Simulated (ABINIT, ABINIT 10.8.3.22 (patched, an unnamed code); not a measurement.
**A GW run on BeSe (F-43m) in ABINIT, with inputs changed**

What do changed inputs do to GW on BeSe (F-43m)?

Method: PBE and many-body steps on it, plane waves, in ABINIT 10.8.3.22 (patched build).

The database entry behind the starting cell differs from later determinations by our own check (about 1.3 % short), so it need not match the best structure at ambient conditions.

**1. Starting point**

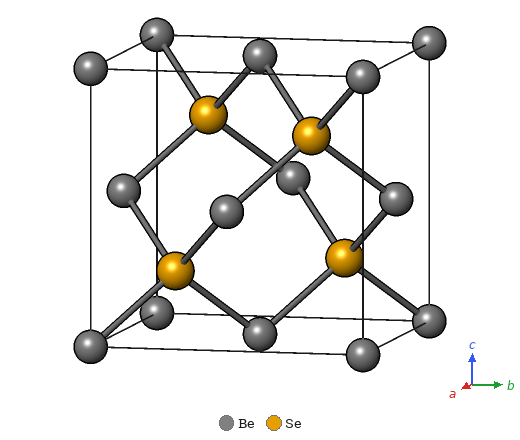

The cell as given, slightly off an axis (beryllium grey, selenium orange). This picture shows the conventional cell, with its axes. Bonds to atoms that aren't drawn are left out. Some periodic images of atoms are drawn too.

As a file:

```cif
data_structure
_symmetry_space_group_name_H-M 'P 1'
_symmetry_Int_Tables_number 1
_cell_length_a 3.5850
_cell_length_b 3.5850
_cell_length_c 3.5850
_cell_angle_alpha 60.000
_cell_angle_beta 60.000
_cell_angle_gamma 60.000
_cell_volume 32.58
loop_
_atom_site_label
_atom_site_type_symbol
_atom_site_fract_x
_atom_site_fract_y
_atom_site_fract_z
_atom_site_occupancy
Be1 Be 0.00000 0.00000 0.00000 1
Se2 Se 0.25000 0.25000 0.25000 1
```

The cell and positions come from the Crystallography Open Database and are kept as given unless a step says otherwise.

**2. Screening, 4×4×4 mesh, 40 bands, screening to 114.3 eV**

This step: ABINIT 10.8.3.22 (patched build); RPA screening on PBE, plane waves, norm-conserving pseudopotentials.

The RPA dielectric matrix is built and inverted for each q.

Input file run.abi:

```
acell 3*1.0 Angstrom
rprim 
  -0.000000000000 2.535000000000 2.535000000000
  2.535000000000 0.000000000000 2.535000000000
  2.535000000000 2.535000000000 -0.000000000000
ntypat 2
znucl 4 34
natom 2
typat 1 2
xred 
  0.000000000000 0.000000000000 0.000000000000
  0.250000000000 0.250000000000 0.250000000000
pp_dirpath "pseudos"
pseudos "Be.upf, Se.upf"
ecut 39
ngkpt 4 4 4
nshiftk 1
shiftk 0 0 0
kptopt 1
chksymbreak 0
istwfk *1
occopt 1
irdwfk 1
optdriver 3
nband 40
ecuteps 4.2
inclvkb 2
awtr 1
symchi 1
indata_prefix "in"
outdata_prefix "out"
tmpdata_prefix "tmp"
```

Started as:

```sh
$ abinit run.abi > log
```

Output:

```text
.Version 10.8.3.22 of ABINIT. v10.8.2 released Aug 2026.

 Symmetries : space group F-4 3 m (#216); Bravais cF (face-center cubic)
[... echo of the input left out ...]
== DATASET  1 ==================================================================
-   mpi_nproc: 1, omp_nthreads: -1 (-1 if OMP is not activated)

--- !DatasetInfo
iteration_state: {dtset: 1, }
dimensions: {natom: 2, nkpt: 8, mband: 40, nsppol: 1, nspinor: 1, nspden: 1, mpw: 2637, }
cutoff_energies: {ecut:  39.0, pawecutdg:  -1.0, }
electrons: {nelect:   2.00000000E+01, charge:   0.00000000E+00, occopt:   1.00000000E+00, tsmear:   1.00000000E-02, }

 SCREENING: Calculation of the susceptibility and dielectric matrices

 Based on a program developped by R.W. Godby, V. Olevano, G. Onida, and L. Reining.
 Incorporated in ABINIT by V. Olevano, G.-M. Rignanese, and M. Torrent.
.Using double precision arithmetic ; gwpc =  8

[... cell and pseudopotentials left out ...]
--------------------------------------------------------------------------------

 ==== K-mesh for the wavefunctions ====
 Number of points in the irreducible wedge :     8
[... list of points left out ...]
 Together with 24 symmetry operations and time-reversal symmetry
 yields    64 points in the full Brillouin Zone.

 ==== Q-mesh for the screening function ====
 Number of points in the irreducible wedge :     8
[... list of points left out ...]
 Together with 24 symmetry operations and time-reversal symmetry
 yields    64 points in the full Brillouin Zone.

 setmesh: FFT mesh size selected  =    25x   25x   25
          total number of points  =        15625

 vcoul_init : cutoff-mode = AUXILIARY_FUNCTION
 q-points for optical limit:   1
     1)      0.000010    0.000020    0.000030

- screening: taking advantage of time-reversal symmetry
- Maximum band index for partially occupied states nbvw = 10
- Remaining bands to be divided among processors   nbcw = 30
- Number of bands treated by each node ~30

 Number of electrons calculated from density =   20.0000; Expected =   20.0000
 average of density, n =  0.090964
 r_s =    1.3794
 omega_plasma =   29.0931 [eV]

 calculating chi0 at frequencies [eV] :
  1    0.000000E+00    0.000000E+00
  2    0.000000E+00    2.909312E+01

--------------------------------------------------------------------------------
  q-point number  1        q = ( 0.000000, 0.000000, 0.000000) [r.l.u.]
--------------------------------------------------------------------------------
[... chi0 elements left out ...]
 For q-point:  0.000010 0.000020 0.000030
  dielectric constant =   6.8958
  dielectric constant without local fields =   7.8753

  Average fulfillment of the sum rule on Im[epsilon] for q-point    1 :     40.19  [%]
[... wings left out ...]
  q-point number  2        q = ( 0.250000, 0.000000, 0.000000) [r.l.u.]
--------------------------------------------------------------------------------
[... chi0 elements left out ...]
  Average fulfillment of the sum rule on Im[epsilon] for q-point    2 :     51.61  [%]

 [... 6 further q-points ...]
```

Elapsed: 15 s, on 1 MPI rank of Arm Neoverse V1, shared host; peak memory 0.16 GiB.

Numbers from this step:

```
ε∞ with local fields, on this mesh, along the program's q direction : 6.896
the same without local fields                                       : 7.875
plasma frequency                                                    : 29.09 eV
plane waves in the screening matrix                                 : 89
```

Local fields lower ε∞ by 12 %. On a Γ-centred mesh this coarse the value itself is usually too large, while a short band sum pulls it down.

**3. Base**

The self-energy is evaluated for the states that the input lists, and the levels follow from it, in one-shot runs by the linearised quasiparticle equation.

This step: G0W0 on PBE, plane waves, norm-conserving pseudopotentials.

run.abi, as its differences from that of step 2:

```diff
@@ -23,8 +23,17 @@
 irdwfk 1
-optdriver 3
+optdriver 4
 nband 40
+gwcalctyp 0
+ecutsigx 39
+symsigma 1
+nkptgw 2
+kptgw 
+  0.0000000000 0.0000000000 0.0000000000
+  0.5000000000 0.5000000000 0.0000000000
+bdgw 
+  8 14
+  9 12
 ecuteps 4.2
-inclvkb 2
-awtr 1
-symchi 1
+irdscr 1
+ppmodel 1
 indata_prefix "in"
```

Started as:

```sh
$ abinit run.abi > log
```

Output:

```text
.Version 10.8.3.22 of ABINIT. v10.8.2 released Aug 2026.

 Symmetries : space group F-4 3 m (#216); Bravais cF (face-center cubic)
[... echo of the input left out ...]
== DATASET  1 ==================================================================
-   mpi_nproc: 1, omp_nthreads: -1 (-1 if OMP is not activated)

--- !DatasetInfo
iteration_state: {dtset: 1, }
dimensions: {natom: 2, nkpt: 8, mband: 40, nsppol: 1, nspinor: 1, nspden: 1, mpw: 2637, }
cutoff_energies: {ecut:  39.0, pawecutdg:  -1.0, }
electrons: {nelect:   2.00000000E+01, charge:   0.00000000E+00, occopt:   1.00000000E+00, tsmear:   1.00000000E-02, }

 SIGMA: Calculation of the GW corrections

 Based on a program developped by R.W. Godby, V. Olevano, G. Onida, and L. Reining.
 Incorporated in ABINIT by V. Olevano, G.-M. Rignanese, and M. Torrent.
.Using double precision arithmetic ; gwpc =  8

[... cell and pseudopotentials left out ...]
--------------------------------------------------------------------------------

 ==== K-mesh for the wavefunctions ====
 Number of points in the irreducible wedge :     8
[... list of points left out ...]
 Together with 24 symmetry operations and time-reversal symmetry
 yields    64 points in the full Brillouin Zone.

 ==== Q-mesh for screening function ====
 Number of points in the irreducible wedge :     8
[... list of points left out ...]
 Together with 24 symmetry operations and time-reversal symmetry
 yields    64 points in the full Brillouin Zone.

 vcoul_init : cutoff-mode = AUXILIARY_FUNCTION
 q-points for optical limit:   1
     1)      0.000010    0.000020    0.000030
 setmesh: FFT mesh size selected  =    40x   40x   40
          total number of points  =        64000

 Number of electrons calculated from density =   20.0000; Expected =   20.0000
 average of density, n =  0.090964
 r_s =    1.3794
 omega_plasma =   29.0931 [eV]

 === KS Band Gaps ===
  >>>> For spin  1
   Minimum direct gap =   4.6980 [eV], located at k-point      :   0.0000  0.0000  0.0000
   Fundamental gap    =   2.5364 [eV], Top of valence bands at :   0.0000  0.0000  0.0000
                                       Bottom of conduction at :   0.5000  0.5000  0.0000
 SIGMA fundamental parameters:
 PLASMON POLE MODEL  1
 number of plane-waves for SigmaX                 2637
 number of plane-waves for SigmaC and W             89
 number of plane-waves for wavefunctions          2637
 number of bands                                    40
 number of independent spin polarizations            1
 number of spinorial components                      1
 number of k-points in IBZ                           8
 number of q-points in IBZ                           8
 number of symmetry operations                      24
 number of k-points in BZ                           64
 number of q-points in BZ                           64
 number of frequencies for dSigma/dE                 9
 frequency step for dSigma/dE [eV]                0.25
 number of omega for Sigma on real axis              0
 max omega for Sigma on real axis  [eV]           0.00
 zcut for avoiding poles [eV]                     0.10

 EPSILON^-1 parameters (SCR file):
 dimension of the eps^-1 matrix on file             89
 dimension of the eps^-1 matrix used                89
 number of plane-waves for wavefunctions          2637
 number of bands                                    40
 number of q-points in IBZ                           8
 number of frequencies                               2
 number of real frequencies                          1
 number of imag frequencies                          1

 matrix elements of self-energy operator (all in [eV])

 Perturbative Calculation

--- !SelfEnergy_ee
iteration_state: {dtset: 1, }
kpoint     : [   0.000,    0.000,    0.000, ]
spin       : 1
KS_gap     :    4.698
QP_gap     :    6.422
Delta_QP_KS:    1.724
data: !SigmaeeData |
     Band     E0 <VxcDFT>   SigX SigC(E0)      Z dSigC/dE  Sig(E)    E-E0       E
        8   4.095 -14.348 -18.023   2.201   0.813  -0.230 -15.546  -1.199   2.896
        9   4.095 -14.348 -18.023   2.201   0.813  -0.230 -15.546  -1.199   2.896
       10   4.095 -14.348 -18.023   2.201   0.813  -0.230 -15.546  -1.199   2.896
       11   8.793 -12.390  -7.761  -3.988   0.820  -0.219 -11.864   0.526   9.318
       12   9.119 -10.924  -5.780  -3.957   0.817  -0.224  -9.954   0.969  10.088
       13   9.119 -10.924  -5.780  -3.957   0.817  -0.224  -9.954   0.969  10.088
       14   9.119 -10.924  -5.780  -3.957   0.817  -0.224  -9.954   0.969  10.088

--- !SelfEnergy_ee
iteration_state: {dtset: 1, }
kpoint     : [   0.500,    0.500,    0.000, ]
spin       : 1
KS_gap     :    5.347
QP_gap     :    7.062
Delta_QP_KS:    1.715
data: !SigmaeeData |
     Band     E0 <VxcDFT>   SigX SigC(E0)      Z dSigC/dE  Sig(E)    E-E0       E
        9   1.285 -12.815 -17.053   2.689   0.799  -0.251 -14.053  -1.238   0.047
       10   1.285 -12.815 -17.053   2.689   0.799  -0.251 -14.053  -1.238   0.047
       11   6.631  -9.438  -5.262  -3.601   0.829  -0.206  -8.961   0.477   7.108
       12   8.295 -10.266  -5.601  -3.736   0.824  -0.213  -9.500   0.766   9.061

== END DATASET(S) ==============================================================
================================================================================

 -outvars: echo values of variables after computation  --------
           etotal      0.0000000000E+00
            nband          40
             nkpt           8
          spgroup         216
 [... the other variables as echoed above ...]

 Calculation completed.
```

It took 5.1 s on 1 MPI rank; peak memory 0.18 GiB.

Numbers from this step:

- G0W0 gap on the points computed: 4.212 eV
- starting gap on the mesh: 2.536 eV
- k of the valence top: 0, 0, 0
- k of the conduction bottom: 0.5, 0.5, 0
- Z at the valence top: 0.813
- Z at the conduction bottom: 0.829
- least direct G0W0 gap on the computed points: 6.422 eV

The gap on the mesh goes from 2.54 eV to 4.21 eV, a correction of +1.68 eV.

(Continued in part 2 of 2.)

[Paths, hosts, dates, memory and timing lines, banners, echoed tables and standing remarks are left out of the program output.]

[Logs are printed without paths, hosts, clocks, repeated set-up lines and the standing remarks that a program may print on its own settings, such as how far it seeks lower states.]

[Runs of the session that timed out or met a known fault of the program may be left out.]

[Hosts, paths, dates, database ids (printed as entryN), source tags and the programs' standing remarks are cut or masked in the printed files.]

[G0W0 gaps are taken among the corrected bands and points alone; a level outside them can change the order at an edge.]

[Where the unnamed code stands beside ABINIT at settings called matched, ABINIT's density can come from a denser mesh and the files from another edition; pairs whose starting gaps differed by over 0.03 eV were left out, so agreement reads better than it is.]
